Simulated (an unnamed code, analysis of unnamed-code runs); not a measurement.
# Mg_i (7-fold void) (0) in a 60-atom cell of MgB2C2 (Pnnm), part 2 of 2

Wanted: the geometry of Mg_i (7-fold void) at charge 0 in MgB2C2 (Pnnm), and the states that it brings. We take a cell of 60 host atoms with 1 Mg put in.

unnamed code; plane-wave PAW DFT, PBEsol; relaxation and single points of a defect supercell.

So far: Set-up; Relaxation, PBEsol.

## 3. Levels and charges at this geometry

Level of this step: plane-wave PAW DFT, PBEsol; single point of a neutral defect supercell on the structure relaxed with PBEsol; PAW set soft_1 (unnamed code).

This run also reports how far each state near the gap is spread, and the spin density at the nuclei.

q0_M2.point/input.yaml

```yaml
crystal:
  checkpoint: "../q0_M2.relax_smeared.run"
  host: checkpoint
basis:
  ecutwfc: 420
  xc_grid: 2
hamiltonian:
  xc: pbesol
  pseudopotentials: { kind: paw, paw: { folder: soft_1 }, xc_functional: pbe }
kpoints:
  mp_grid: { grid: [1, 1, 1] }
magnetization:
  spin_polarized: true
  initial_magnetization: 2
  spin_locking: { lock_magnetization: hard }
scf:
  occupations: { method: fermi_dirac, width: 0.01 }
  max_iter: 100
output:
  forces: true
  eigenvalues: true
  charged_corrections:
    epsilon: [10.49, 6.47, 9.36]
    static_epsilon: [15.97, 10.3, 13.23]
    defect_position: [0.769781, 0.184633, 0.167734]
  eigenstates: { localisation: true }
  populations: true
  efg: {}
  band_densities: [{ bands: [v1, v1] }, { bands: [c1, c1] }]
  write_density: true
  write_potential: true
  volumetric_format: npy
checkpoint:
  read: "../q0_M2.relax_smeared.run"
  write: "../q0_M2.point.run"
  compress: false
  write_wavefunctions: false
  write_every: 100000
```

Run with:

```
$ dft run input.yaml --threads 4 --pin off --max-ram 7536MiB --backend cpu --events-out ev --progress --plain --runs-dir out
```

Numbers of over 12 decimals in the logs are rounded to 6 here.

Log:

```text
[...]
Warning: at least one further symmetry operation maps every atom of the structure, as the run holds it, onto an atom to within 2.36e-5 (fractional), and is not used: no operation is sought that the atoms, as the run holds them, miss by more than 2.00e-5, [...]
crystal.checkpoint: the structure is that of <dir>, a `relax` run, at its step 6: its result, under pbesol at a charge of 0 e; 61 atoms read, 0 with a starting moment; crystal.structure_sha256 for this input is
[...]
Crystal: 61 atoms, lattice volume = 549.435 Å³
Basis set: ecut = 420 eV, 10723 PW (Γ), exchange–correlation on 120×120×120 points (8 copies of the dense FFT grid, shifted against one another)
Bands: 211, of which v1, the nominal top of the filled ones, is band 149 counted from 1 (148 counted from 0)
Symmetry: 1 space group operations
[...]
k-points: 1
[...]
Stability of the state it starts from, as read at its close in the collinear treatment: not read negative (Ritz values of 1 − χ₀K, real part plus size of imaginary part, from 1.1 to 1.7, by its mixing steps under no symmetry); [...]
Starting moments: Σ|m| = 2 μB on 61 of 61 sites; this step starts from the density that it was given
[...]
SCF iter   1: F=—  HF=-34448.628216 eV  |F-HF|=—  |Δ(HF+E_count)|=         —  Δρ=1.12e-6 (↑1.12e-6 ↓1.10e-6)  dr2=3.67e-8  dr2_m=8.52e-11  M=2.000 μB ∫|m|=2.212 μB  β_m=0.30  ethr=3.89e-11  ⟨swp⟩=5.0  Hψ=1012  notcnv=0
[...]
SCF iter   2: F=-34448.628216 eV  HF=-34448.628216 eV  |F-HF|=5.37e-9  |Δ(HF+E_count)|=   2.15e-9  Δρ=7.93e-7 (↑7.90e-7 ↓7.93e-7)  dr2=1.78e-8  dr2_m=5.09e-11  M=2.000 μB ∫|m|=2.212 μB  ethr=1.23e-11  ⟨swp⟩=7.0  Hψ=1787  notcnv=0
SCF 1 converged in 2 iterations: F = -34448.628216 eV  dr2 = 1.78e-8
[...]
SCF converged after 2 iterations
[...]
Magnetization: 2.0000 μB (150.0000 up, 148.0000 down)
Absolute magnetization: 2.2129 μB (∫|ρ↑−ρ↓|, with the PAW one-centre terms)
[...]
Per-site moments (μB) at R_I (Å): [(0.00336586, 0.955059), (0.00336576, 0.955059), (0.00350667, 0.932380), [... 58 left out ...]
Free energy (F): -34448.628216 eV
[...]
Internal energy: -34448.628216 eV  (E = F + TS)
E sigma→0 (E₀):  -34448.628216 eV
Fermi energy:    9.632739 (↑ 9.809689, ↓ 9.113030) eV
[...]
--- Forces (eV/Å), atoms counted from 1 ---
  atom   1  Mg     0.00100246    -0.00118297    -0.00003586
  atom   2  Mg    -0.00098151     0.00096436    -0.00017024
  [... 3 atoms left out ...]
  atom   6  B      0.00099861    -0.00184263    -0.00000122
  [... 3 atoms left out ...]
  atom  10  B      0.00036449    -0.00144609     0.00044490
  [... 1 atom left out ...]
  atom  12  B     -0.00079947     0.00189359     0.00032330
  atom  13  C     -0.00287728     0.00118555     0.00040351
  [... 1 atom left out ...]
  atom  15  C      0.00310979    -0.00033194     0.00025525
  [... 2 atoms left out ...]
  atom  18  C      0.00084297    -0.00111295     0.00108595
  [... 11 atoms left out ...]
  atom  30  B      0.00057211    -0.00059140    -0.00086823
  [... 1 atom left out ...]
  atom  32  B     -0.00075775     0.00109655    -0.00030967
  [... 5 atoms left out ...]
  atom  38  C      0.00034124    -0.00105028    -0.00100449
  [... 22 atoms left out ...]
  atom  61  Mg     0.00083871     0.00068311     0.00031880
  max |Σ_I F_I| component: 7.66e-7 eV/Å
--- PAW observables at the nuclei: V_zz in 10²¹ V/m², potentials from the cell's mean, atoms counted from 1 ---
  [... 10 lines on atoms farther from the defect left out ...]
  atom   6  B  V_zz =    +2.519251   η = 0.1474   by run symmetry: allowed
            electrostatic potential = -325.269352 V   contact ρ = 482.176695 e/Å³   contact ρ_s (e/Å³): all electrons +0.016951, valence +0.062154
  [... 6 lines on atoms farther from the defect left out ...]
  atom  10  B  V_zz =    +2.384197   η = 0.3366   by run symmetry: allowed
[...]
atom  12  B  V_zz =    +2.384119   η = 0.3366   by run symmetry: allowed
[...]
atom  13  C  V_zz =    +2.848783   η = 0.0110   by run symmetry: allowed
[...]
atom  15  C  V_zz =    +2.849346   η = 0.0108   by run symmetry: allowed
[...]
atom  18  C  V_zz =    +3.195973   η = 0.2530   by run symmetry: allowed
[...]
atom  30  B  V_zz =    +2.384285   η = 0.3367   by run symmetry: allowed
[...]
atom  32  B  V_zz =    +2.384150   η = 0.3366   by run symmetry: allowed
[...]
atom  38  C  V_zz =    +3.195923   η = 0.2531   by run symmetry: allowed
[...]
atom  61  Mg V_zz =    -2.620783   η = 0.5174   by run symmetry: allowed
[...]
--- Band table (eV) ---
[...]
--- Löwdin populations: 61 sites ---
  site symbol       q [e]    m [muB]
     0     Mg      8.3161     0.0024
     1     Mg      8.3161     0.0024
  [... 3 atoms left out ...]
     5      B      3.2969     0.1190
  [... 3 atoms left out ...]
     9      B      3.3289     0.1063
  [... 1 atom left out ...]
    11      B      3.3290     0.1063
    12      C      4.6670    -0.0105
  [... 1 atom left out ...]
    14      C      4.6670    -0.0105
  [... 2 atoms left out ...]
    17      C      4.6040    -0.0045
  [... 11 atoms left out ...]
    29      B      3.3289     0.1063
  [... 1 atom left out ...]
    31      B      3.3289     0.1063
  [... 5 atoms left out ...]
    37      C      4.6040    -0.0045
  [... 22 atoms left out ...]
    60     Mg      8.3315     0.0172
  spilling = 0.005294 (of n_electrons = 298.000000)
--- Band densities, each state counted as filled ---
  window                                       electrons  max residual (eV)  cut levels
  bands: [v1, v1]                    1.000000 + 1.000000             1.9e-5           0
  bands: [c1, c1]                    1.000000 + 1.000000             2.3e-5           0
```

Run time: 8.8 s. Hardware: 4 threads of Arm Neoverse V2, shared host; peak memory 0.9 GiB; 33 s of CPU time.

States next to the filling edge at the first k-point, on the run's own zero (eigenstates.tsv). The participation number counts the atoms that a state is spread over, of 61; bands count from 0.

```tsv
spin	band	energy (eV)	occupation	participation	largest share on	share
down	142	7.275	1.00	33.2	C33	0.05
down	143	7.283	1.00	30.1	C56	0.06
down	144	7.402	1.00	49.6	C57	0.04
down	145	7.906	1.00	46.2	C34	0.03
down	146	7.986	1.00	46.0	C58	0.03
down	147	8.484	1.00	44.5	C57	0.03
down	148	9.744	0.00	35.1	B26	0.05
down	149	9.763	0.00	31.6	B6	0.07
down	150	10.215	0.00	41.2	B49	0.05
down	151	10.585	0.00	45.2	Mg61	0.06
down	152	10.800	0.00	31.3	B10	0.06
up	144	7.385	1.00	47.8	C57	0.04
up	145	7.883	1.00	46.3	C34	0.03
up	146	7.963	1.00	46.0	C58	0.03
up	147	8.471	1.00	44.6	C57	0.03
up	148	9.513	1.00	35.5	B26	0.05
up	149	9.519	1.00	31.6	B6	0.07
up	150	10.096	0.00	39.0	B49	0.05
up	151	10.487	0.00	44.8	Mg61	0.06
up	152	10.626	0.00	31.2	B10	0.06
up	153	10.789	0.00	31.8	B6	0.07
up	154	11.026	0.00	33.8	B9	0.06
```

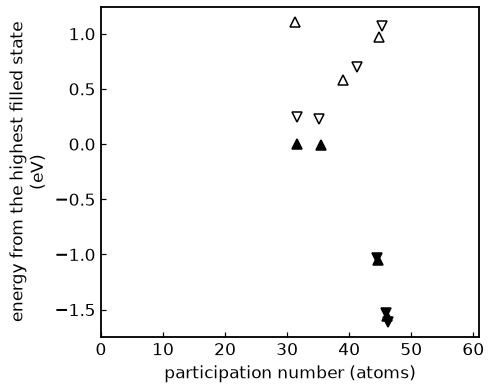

States next to the filling edge at the first k-point: energy against spread. Filled marks are occupied, open marks empty; triangles up and down are the spins.

Under PBEsol at the zone centre alone, the highest filled state is spin up, spread over 32 of 61 atoms, and the lowest empty one, 0.22 eV above it, is spin down, spread over 35 of 61 atoms.

Löwdin populations of the atoms near the centre, and their excess over far atoms of the same element, which can also hold differences between inequivalent host sites (the log counts sites from 0):

```tsv
atom	distance from the centre (Å)	electrons	excess
Mg61	0.50	8.332	0.012
B6	2.08	3.297	0.107
C38	2.18	4.604	-0.023
C18	2.19	4.604	-0.023
C13	2.20	4.667	0.040
C15	2.20	4.667	0.040
B32	2.20	3.329	0.139
B12	2.21	3.329	0.139
```

The atoms' spheres hold 0.52 of the 2 μB, none over 0.03 μB.

Isotropic hyperfine couplings from the contact spin densities (Fermi contact term with core polarisation, no dipolar part), the largest:

```tsv
atom	isotope	distance from the centre (Å)	contact spin density (e/Å³)	A (MHz)
Mg61	25Mg	0.50	0.434	-8.8
C13	13C	2.20	-0.0536	-4.5
C15	13C	2.20	-0.0536	-4.5
C18	13C	2.19	-0.0472	-3.9
C20	13C	2.96	-0.0472	-3.9
C38	13C	2.18	-0.0472	-3.9
C40	13C	2.95	-0.0472	-3.9
C14	13C	4.18	-0.0418	-3.5
C16	13C	3.21	-0.0418	-3.5
C60	13C	4.93	-0.0335	-2.8
```

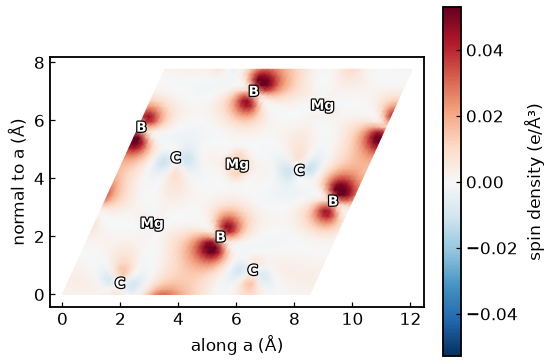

Spin density in the ab plane at fractional z = 0.168, through the centre, with atoms of Mg and B and C within 0.45 Å of it.

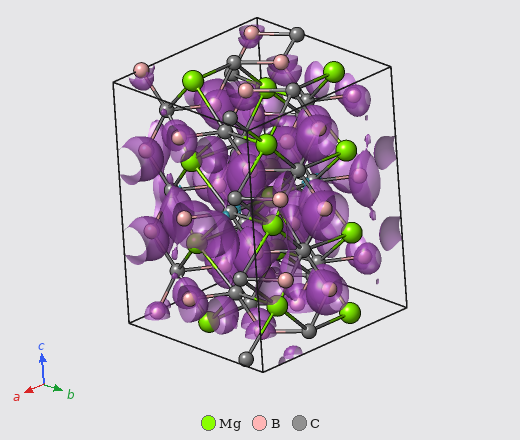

Surfaces of spin density = ±0.0094 e/Å³, which hold about 50 % of the integral of its size. The two colours are the two signs.

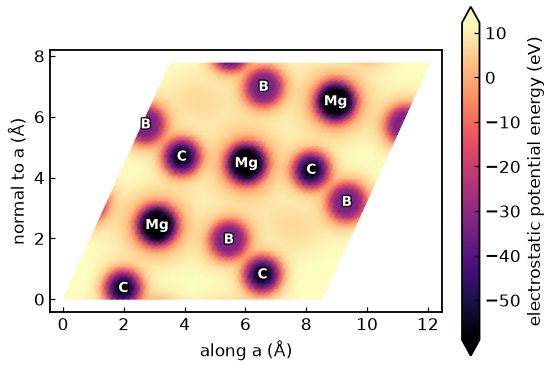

Electrostatic potential energy in the ab plane at fractional z = 0.168, through the centre, with atoms of Mg and B and C within 0.45 Å of it. With pseudopotentials it is smooth inside the atoms' cores, unlike the true potential.

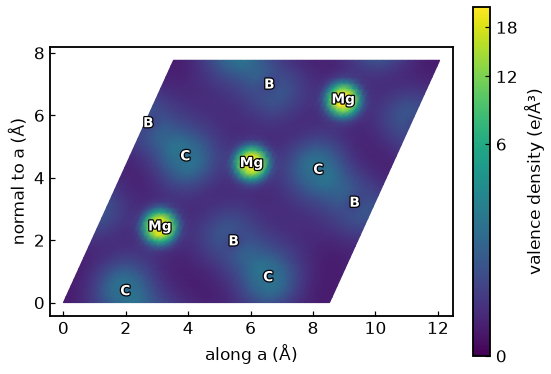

Valence density in the ab plane at fractional z = 0.168, through the centre, with atoms of Mg and B and C within 0.45 Å of it. It is the smooth field of the valence electrons, not physical close to the nuclei. The colour scale is stretched toward low values.

From the caveats of place-levels on the PBEsol run of this state at the zone centre alone, each cut to its opening words:

- charge 0 (2 μB): its only k-point is the zone centre, where a defect's energies can be off by tenths of an eV or more
- charge 0 (2 μB): its displacements don't fall off away from the defect: farther atoms stand 0.094 Å off the host's places

## 4. Outcome

| Quantity | Value |
| --- | --- |
| charge | 0 |
| total moment | 2.00 μB, locked in the input |
| energy gained in the first finished relaxation of this state as set up | 3.43 eV, from the start as set up |
| largest displacement from the places given at the start | 0.50 Å |
| neighbours of Mg61 | C 2.14, C 2.14, B 2.29, B 2.29, B 2.29, B 2.29 Å |
| highest filled state at the first k-point | spin up, spread over 32 of 61 atoms |
| lowest empty state at the first k-point | 0.22 eV above it, spin down, spread over 35 of 61 atoms |

At charge 0 the cell relaxes by 3.43 eV from its start (a figure that depends in part on that start) in its first finished relaxation; after the last one (PBEsol) atoms stand up to 0.50 Å from the places given at the start; at the first k-point the highest filled state is spread over 32 of 61 atoms and the lowest empty one lies 0.22 eV above it. place-levels (PBEsol) holds charge 0 at 2 μB (lowest) and 0 μB (0.06 eV over the lowest), and puts (+1/0) at 0.95 eV above the valence top, with a gap of 1.25 eV. The energy fell by 3.431 eV from the randomly displaced start; against the sites as typed, Mg61 ends farthest off, by 0.50 Å, once the mean shift is taken out. Under PBEsol the spin or a carrier reads as spread out; as far as it is, those hyperfine couplings shrink as the cell grows and aren't those of a centre alone. Limits: sampling at the zone centre alone can move energies of charged and open-shell states by tenths of an eV or more in cells of this size; the images are only 8.3 Å apart; PBEsol makes the gap too small and tends to spread out bound carriers.

[Logs are printed without paths, hosts, clocks, repeated set-up lines and the standing remarks that a program may print on its own settings, such as how far it seeks lower states.]

[Hosts, paths, dates, database ids (printed as entryN), source tags and the programs' standing remarks are cut or masked in the printed files.]

[A defect's name tells the site on which it was built; relaxed atoms can leave that site.]

[For some hosts the program warned that the k-mesh of the response run may be too coarse for force constants and the static dielectric constant; such warnings are not shown here.]
